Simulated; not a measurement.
Geometry relaxation of Ni₃Si (part 1 of 2)

Ni₃Si (Pm-3m, 4 atoms in the cell), computed with DFT PBE+D3(BJ), scalar-relativistic, plane waves, PAW, no spin polarisation.

The structure derives from an entry of the Crystallography Open Database.

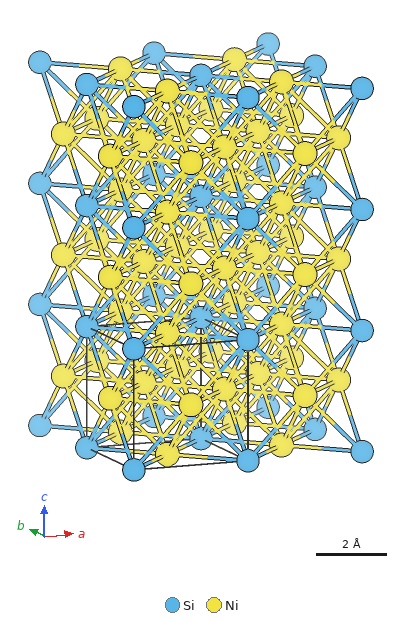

**Figure 1.** The structure as given in the input (ball-and-stick view of the cell of the calculation, repeated 2 × 2 × 3, seen slightly off an axis). An atom can appear more than once, as a periodic image.

Input file:
```yaml
crystal:
  lattice:
    - [3.5511, 0.0, 0.0]
    - [0.0, 3.5511, 0.0]
    - [0.0, 0.0, 3.5511]
  atoms:
    - { symbol: Si, position: [0.0, 0.0, 0.0] }
    - { symbol: Ni, position: [0.0, 0.5, 0.5] }
    - { symbol: Ni, position: [0.5, 0.0, 0.5] }
    - { symbol: Ni, position: [0.5, 0.5, 0.0] }
basis:
  ecutwfc: 420
kpoints:
  mp_grid: { grid: [6, 6, 6] }
hamiltonian:
  xc: pbe
  dispersion: d3bj
scf:
  occupations: { method: gaussian, width: 0.1 }
output:
  forces: true
  stress: true
  eigenvalues: true
relax:
  adjacent_minimum: "off"
  f_tol: 0.05
  max_steps: 80
  cell: { stress_tol: 0.5 }
```

Run on 4 threads of Intel Xeon (Granite Rapids), 32 GiB of memory available, shared host.

Run as:
```bash
dft run input.yaml --threads 4 --pin off --max-ram 10240MiB --backend cpu --events-out ev --progress --plain --runs-dir out
```

Output:
```
Engine: dft, x86_64-unknown-linux-gnu
Pseudopotentials: kind: paw
Pseudopotential: Si, paw, valence charge 4, recommended cutoff 420 eV (normal), Si.paw
Pseudopotential: Ni, paw, valence charge 18, recommended cutoff 420 eV (normal), Ni.paw
Functional definition: PBE
  parameter kappa = 0.804
  parameter beta = 0.06672455060314922
  exchange = pbe_x(kappa = kappa, mu = beta*pi^2/3)
  correlation = pbe_c(beta = beta)
Crystal: 4 atoms, lattice volume = 44.780 Å³
Basis set: ecut = 420 eV, 895 PW (Γ), exchange–correlation on 48×48×48 points (8 copies of the dense FFT grid, shifted against one another)
Bands: 35, of which v1, the nominal top of the filled ones, is band 29 counted from 1 (28 counted from 0)
Symmetry: 48 space group operations
Space group: Pm-3m (ITA 221), of the structure as read, at distance tolerance 3.6e-5 Å
k-points: 20 of 216
Non-local potential: Si, projectors of the file, l = 0: 2, l = 1: 2, l = 2: 2
Non-local potential: Ni, projectors of the file, l = 0: 3, l = 1: 2, l = 2: 3, l = 3: 1
PAW form: soft (Blöchl's): semilocal exchange-correlation on the pseudo side does not see the compensation charge
PAW one-centre angular grid: Si, 110 points (default); XC on 64 Gauss nodes
PAW one-centre angular grid: Ni, 590 points (default); XC on 64 Gauss nodes
Initial density: superposition of atomic densities (neutral atoms: chi_scale 0, normalization atom), corrected by the library's trained network
Initial wavefunctions: pseudopotential atomic-orbital guess
Functional: x = pbe(κ = 0.804, μ = 0.2195149727645171), c = pbe(β = 0.06672455060314922)
SCF iter   1: F=—  HF=-18158.664961 eV  |F-HF|=—  |Δ(HF+E_count)|=         —  Δρ=3.40e-3  dr2=5.37e-3  ethr=1.77e-3  ⟨swp⟩=5.3  Hψ=2508  notcnv=0
preconditioner: auto → Kerker (q_TF=auto, 2.848 Å⁻¹)  [metal: Δε(μ)=0.041 eV  Ē_g=7.077 eV  σ=0.100 eV  W_gap=0.23  n_scr=18 (ndim 8)  ℏωp=32.4 eV  f_vac=0.001  D(μ)=1.81/eV (n_scr^D=18)]
SCF iter   2: F=—  HF=-18158.664984 eV  |F-HF|=—  |Δ(HF+E_count)|=   2.30e-5  Δρ=1.83e-3  dr2=1.86e-3  ethr=9.26e-6  ⟨swp⟩=2.0  Hψ=1315  notcnv=0
SCF iter   3: F=—  HF=-18158.664658 eV  |F-HF|=—  |Δ(HF+E_count)|=   3.26e-4  Δρ=8.71e-4  dr2=3.72e-4  ethr=3.21e-6  ⟨swp⟩=2.5  Hψ=928  notcnv=0
SCF iter   4: F=—  HF=-18158.664588 eV  |F-HF|=—  |Δ(HF+E_count)|=   7.07e-5  Δρ=2.53e-4  dr2=4.38e-5  ethr=6.41e-7  ⟨swp⟩=2.0  Hψ=894  notcnv=0
SCF iter   5: F=—  HF=-18158.664457 eV  |F-HF|=—  |Δ(HF+E_count)|=   1.31e-4  Δρ=6.58e-5  dr2=1.39e-6  ethr=7.56e-8  ⟨swp⟩=2.0  Hψ=901  notcnv=0
SCF iter   6: F=-18158.664457 eV  HF=-18158.664457 eV  |F-HF|=6.39e-8  |Δ(HF+E_count)|=   5.21e-8  Δρ=1.38e-5  dr2=9.86e-8  ethr=1.72e-10  ⟨swp⟩=5.8  Hψ=3211  notcnv=0
SCF 1 converged in 6 iterations: F = -18158.664457 eV  dr2 = 9.86e-8
  greatest PAW one-centre occupation: 1.001 electrons in one spin orbital (limit 2), on the Ni atom at site 2 (counted from 0), in its partial waves of l = 1
relax step   1: F+E_penalty+E_count = -18158.66445655 eV  Δ(F+E_penalty+E_count) = +0.000e0 eV  max|allowed force component| = 3.744e-29 eV/Å  Δτ_max = 0.0000 Å  P = -14.357 GPa  Ω = 44.780 Å³  (6 SCF iters, dr2 threshold 1.00e-7 eV, accepted)
Crystal: 4 atoms, lattice volume = 42.981 Å³
Basis set: ecut = 420 eV, 847 PW (Γ), exchange–correlation on 48×48×48 points (8 copies of the dense FFT grid, shifted against one another)
Initial density: handed on by an earlier stage of this run
Initial wavefunctions: those handed on with the density
iter 1 solved again at ethr=1.73e-5 eV; its pass at ethr=3.10e-3 eV (dr2=1.01e-2 eV) is discarded
SCF iter   1: F=—  HF=-18158.788871 eV  |F-HF|=—  |Δ(HF+E_count)|=         —  Δρ=6.44e-3  dr2=1.04e-2  ethr=1.73e-5  ⟨swp⟩=1.4  Hψ=3159  notcnv=0
preconditioner: auto → Kerker (q_TF=auto, 2.868 Å⁻¹)  [metal: Δε(μ)=0.054 eV  Ē_g=7.342 eV  σ=0.100 eV  W_gap=0.30  n_scr=18 (ndim 8)  ℏωp=33.0 eV  f_vac=0.000  D(μ)=1.72/eV (n_scr^D=18)]
SCF iter   2: F=—  HF=-18158.787104 eV  |F-HF|=—  |Δ(HF+E_count)|=   1.77e-3  Δρ=1.86e-3  dr2=1.03e-3  ethr=1.73e-5  ⟨swp⟩=2.2  Hψ=898  notcnv=0
SCF iter   3: F=—  HF=-18158.786750 eV  |F-HF|=—  |Δ(HF+E_count)|=   3.54e-4  Δρ=5.85e-4  dr2=1.28e-4  ethr=1.78e-6  ⟨swp⟩=1.4  Hψ=810  notcnv=0
SCF iter   4: F=—  HF=-18158.786667 eV  |F-HF|=—  |Δ(HF+E_count)|=   8.33e-5  Δρ=2.54e-4  dr2=2.84e-5  ethr=2.21e-7  ⟨swp⟩=2.0  Hψ=1033  notcnv=0
SCF iter   5: F=—  HF=-18158.786663 eV  |F-HF|=—  |Δ(HF+E_count)|=   3.63e-6  Δρ=5.12e-5  dr2=2.02e-6  ethr=4.90e-8  ⟨swp⟩=2.0  Hψ=845  notcnv=0
SCF iter   6: F=-18158.786662 eV  HF=-18158.786662 eV  |F-HF|=6.45e-8  |Δ(HF+E_count)|=   7.57e-7  Δρ=8.72e-6  dr2=5.31e-8  ethr=6.90e-10  ⟨swp⟩=5.5  Hψ=3038  notcnv=0
SCF 2 converged in 6 iterations: F = -18158.786662 eV  dr2 = 5.31e-8
  greatest PAW one-centre occupation: 1.001 electrons in one spin orbital (limit 2), on the Ni atom at site 1 (counted from 0), in its partial waves of l = 1
relax step   2: F+E_penalty+E_count = -18158.78666212 eV  Δ(F+E_penalty+E_count) = -1.222e-1 eV  max|allowed force component| = 2.475e-29 eV/Å  Δτ_max = 0.0000 Å  P = -6.983 GPa  Ω = 42.981 Å³  energy of the carried Pulay correction = +5.369e-4 eV  (6 SCF iters, dr2 threshold 4.00e-7 eV, accepted)
Crystal: 4 atoms, lattice volume = 41.406 Å³
Basis set: ecut = 420 eV, 799 PW (Γ), exchange–correlation on 48×48×48 points (8 copies of the dense FFT grid, shifted against one another)
iter 1 solved again at ethr=1.48e-5 eV; its pass at ethr=3.10e-3 eV (dr2=8.58e-3 eV) is discarded
SCF iter   1: F=—  HF=-18158.818819 eV  |F-HF|=—  |Δ(HF+E_count)|=         —  Δρ=6.01e-3  dr2=8.87e-3  ethr=1.48e-5  ⟨swp⟩=1.5  Hψ=3246  notcnv=0
preconditioner: auto → Kerker (q_TF=auto, 2.886 Å⁻¹)  [metal: Δε(μ)=0.058 eV  Ē_g=7.613 eV  σ=0.100 eV  W_gap=0.32  n_scr=18 (ndim 8)  ℏωp=33.6 eV  f_vac=0.000  D(μ)=1.65/eV (n_scr^D=18)]
SCF iter   2: F=—  HF=-18158.817294 eV  |F-HF|=—  |Δ(HF+E_count)|=   1.53e-3  Δρ=1.75e-3  dr2=8.80e-4  ethr=1.48e-5  ⟨swp⟩=2.2  Hψ=932  notcnv=0
SCF iter   3: F=—  HF=-18158.816994 eV  |F-HF|=—  |Δ(HF+E_count)|=   3.00e-4  Δρ=5.41e-4  dr2=9.81e-5  ethr=1.52e-6  ⟨swp⟩=1.5  Hψ=885  notcnv=0
SCF iter   4: F=—  HF=-18158.816958 eV  |F-HF|=—  |Δ(HF+E_count)|=   3.62e-5  Δρ=2.35e-4  dr2=2.05e-5  ethr=1.69e-7  ⟨swp⟩=2.2  Hψ=1041  notcnv=0
SCF iter   5: F=—  HF=-18158.816956 eV  |F-HF|=—  |Δ(HF+E_count)|=   1.46e-6  Δρ=5.00e-5  dr2=1.59e-6  ethr=3.53e-8  ⟨swp⟩=2.0  Hψ=857  notcnv=0
SCF iter   6: F=-18158.816955 eV  HF=-18158.816956 eV  |F-HF|=8.01e-8  |Δ(HF+E_count)|=   6.10e-7  Δρ=1.01e-5  dr2=6.99e-8  ethr=6.90e-10  ⟨swp⟩=5.3  Hψ=3019  notcnv=0
SCF 3 converged in 6 iterations: F = -18158.816955 eV  dr2 = 6.99e-8
  greatest PAW one-centre occupation: 1.001 electrons in one spin orbital (limit 2), on the Ni atom at site 3 (counted from 0), in its partial waves of l = 1
relax step   3: F+E_penalty+E_count = -18158.81695544 eV  Δ(F+E_penalty+E_count) = -3.029e-2 eV  max|allowed force component| = 6.337e-29 eV/Å  Δτ_max = 0.0000 Å  P = +1.222 GPa  Ω = 41.406 Å³  energy of the carried Pulay correction = +1.025e-3 eV  (6 SCF iters, dr2 threshold 4.00e-7 eV, accepted)
Crystal: 4 atoms, lattice volume = 41.633 Å³
iter 1 solved again at ethr=3.87e-7 eV; its pass at ethr=3.10e-3 eV (dr2=2.24e-4 eV) is discarded
SCF iter   1: F=—  HF=-18158.817761 eV  |F-HF|=—  |Δ(HF+E_count)|=         —  Δρ=9.06e-4  dr2=2.06e-4  ethr=3.87e-7  ⟨swp⟩=2.0  Hψ=3107  notcnv=0
preconditioner: auto → Kerker (q_TF=auto, 2.883 Å⁻¹)  [metal: Δε(μ)=0.056 eV  Ē_g=7.582 eV  σ=0.100 eV  W_gap=0.31  n_scr=18 (ndim 8)  ℏωp=33.6 eV  f_vac=0.001  D(μ)=1.66/eV (n_scr^D=18)]
SCF iter   2: F=—  HF=-18158.817698 eV  |F-HF|=—  |Δ(HF+E_count)|=   6.35e-5  Δρ=2.69e-4  dr2=2.09e-5  ethr=3.56e-7  ⟨swp⟩=2.0  Hψ=816  notcnv=0
SCF iter   3: F=—  HF=-18158.817692 eV  |F-HF|=—  |Δ(HF+E_count)|=   6.11e-6  Δρ=7.14e-5  dr2=1.66e-6  ethr=3.60e-8  ⟨swp⟩=1.8  Hψ=812  notcnv=0
iter 4 did not close the SCF: its close was put off for the readings that it lacked (scf_convergence_deferred on its scf_iter line)
SCF iter   4: F=-18158.817691 eV  HF=-18158.817692 eV  |F-HF|=1.33e-7  |Δ(HF+E_count)|=   4.26e-8  Δρ=3.15e-5  dr2=3.28e-7  ethr=2.86e-9  ⟨swp⟩=2.1  Hψ=1035  notcnv=0
iter 5 did not close the SCF: its close was put off for the readings that it lacked (scf_convergence_deferred on its scf_iter line)
SCF iter   5: F=-18158.817692 eV  HF=-18158.817692 eV  |F-HF|=2.43e-8  |Δ(HF+E_count)|=   4.81e-9  Δρ=7.16e-6  dr2=2.72e-8  ethr=5.66e-10  ⟨swp⟩=2.0  Hψ=772  notcnv=0
SCF iter   6: F=-18158.817692 eV  HF=-18158.817692 eV  |F-HF|=1.16e-9  |Δ(HF+E_count)|=   1.06e-8  Δρ=1.36e-6  dr2=1.26e-9  ethr=4.69e-11  ⟨swp⟩=2.1  Hψ=2281  notcnv=0
SCF 4 converged in 6 iterations: F = -18158.817692 eV  dr2 = 1.26e-9
relax step   4: F+E_penalty+E_count = -18158.81769153 eV  Δ(F+E_penalty+E_count) = -7.361e-4 eV  max|allowed force component| = 1.185e-29 eV/Å  Δτ_max = 0.0000 Å  P = -0.077 GPa  Ω = 41.633 Å³  energy of the carried Pulay correction = +9.537e-4 eV  (6 SCF iters, dr2 threshold 4.00e-7 eV, accepted)
Initial wavefunctions: pseudopotential atomic-orbital guess (no wavefunctions were taken with the density)
iter 1 solved again at ethr=2.21e-7 eV; its pass at ethr=3.10e-3 eV (dr2=1.28e-4 eV) is discarded
SCF iter   1: F=—  HF=-18158.816396 eV  |F-HF|=—  |Δ(HF+E_count)|=         —  Δρ=1.15e-4  dr2=1.17e-6  ethr=2.21e-7  ⟨swp⟩=3.0  Hψ=4417  notcnv=0
preconditioner: auto → Kerker (q_TF=auto, 2.883 Å⁻¹)  [metal: Δε(μ)=0.057 eV  Ē_g=7.581 eV  σ=0.100 eV  W_gap=0.31  n_scr=18 (ndim 8)  ℏωp=33.6 eV  f_vac=0.001  D(μ)=1.66/eV (n_scr^D=18)]
SCF iter   2: F=—  HF=-18158.816362 eV  |F-HF|=—  |Δ(HF+E_count)|=   3.42e-5  Δρ=1.53e-4  dr2=5.56e-6  ethr=2.02e-9  ⟨swp⟩=2.0  Hψ=1287  notcnv=0
SCF iter   3: F=—  HF=-18158.816360 eV  |F-HF|=—  |Δ(HF+E_count)|=   1.08e-6  Δρ=2.35e-5  dr2=5.78e-8  ethr=2.02e-9  ⟨swp⟩=2.0  Hψ=978  notcnv=0
SCF iter   4: F=—  HF=-18158.816360 eV  |F-HF|=—  |Δ(HF+E_count)|=   5.05e-8  Δρ=5.99e-6  dr2=2.40e-9  ethr=9.96e-11  ⟨swp⟩=2.1  Hψ=1231  notcnv=0
iter 5 did not close the SCF: its close was put off for the readings that it lacked (scf_convergence_deferred on its scf_iter line)
SCF iter   5: F=-18158.816360 eV  HF=-18158.816360 eV  |F-HF|=1.10e-9  |Δ(HF+E_count)|=   2.34e-8  Δρ=2.11e-6  dr2=8.41e-10  ethr=4.14e-12  ⟨swp⟩=2.0  Hψ=1286  notcnv=0
SCF iter   6: F=-18158.816360 eV  HF=-18158.816360 eV  |F-HF|=1.46e-11  |Δ(HF+E_count)|=   1.24e-9  Δρ=4.51e-7  dr2=6.61e-11  ethr=1.45e-12  ⟨swp⟩=2.6  Hψ=2334  notcnv=0
SCF 5 converged in 6 iterations: F = -18158.816360 eV  dr2 = 6.61e-11
relax step   5: F+E_penalty+E_count = -18158.81636044 eV  Δ(F+E_penalty+E_count) = +1.331e-3 eV  max|allowed force component| = 1.695e-29 eV/Å  Δτ_max = 0.0000 Å  P = -0.035 GPa  Ω = 41.633 Å³  stress off target by 3.54e-2 GPa  SCF on the basis re-selected at this cell (its energy is not comparable with the rows above)  (6 SCF iters)
```

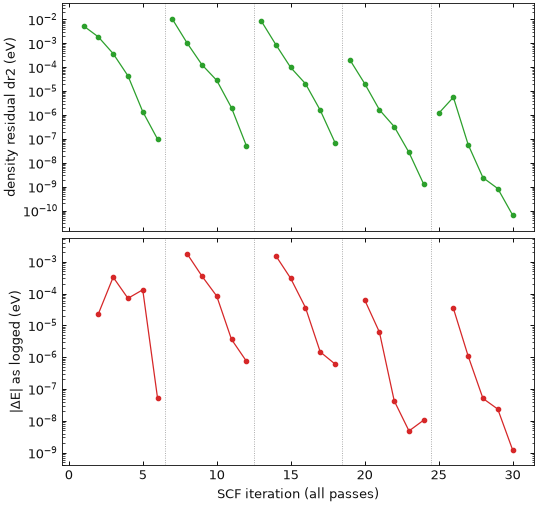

**Figure 2.** Convergence of the self-consistent field: density residual dr2 and size of the energy change against the SCF iteration. The dotted lines part the SCF passes of the relaxation: geometry steps, rejected trials and re-solves on a re-selected basis. The 5 passes take 6 iterations each, 30 in all.
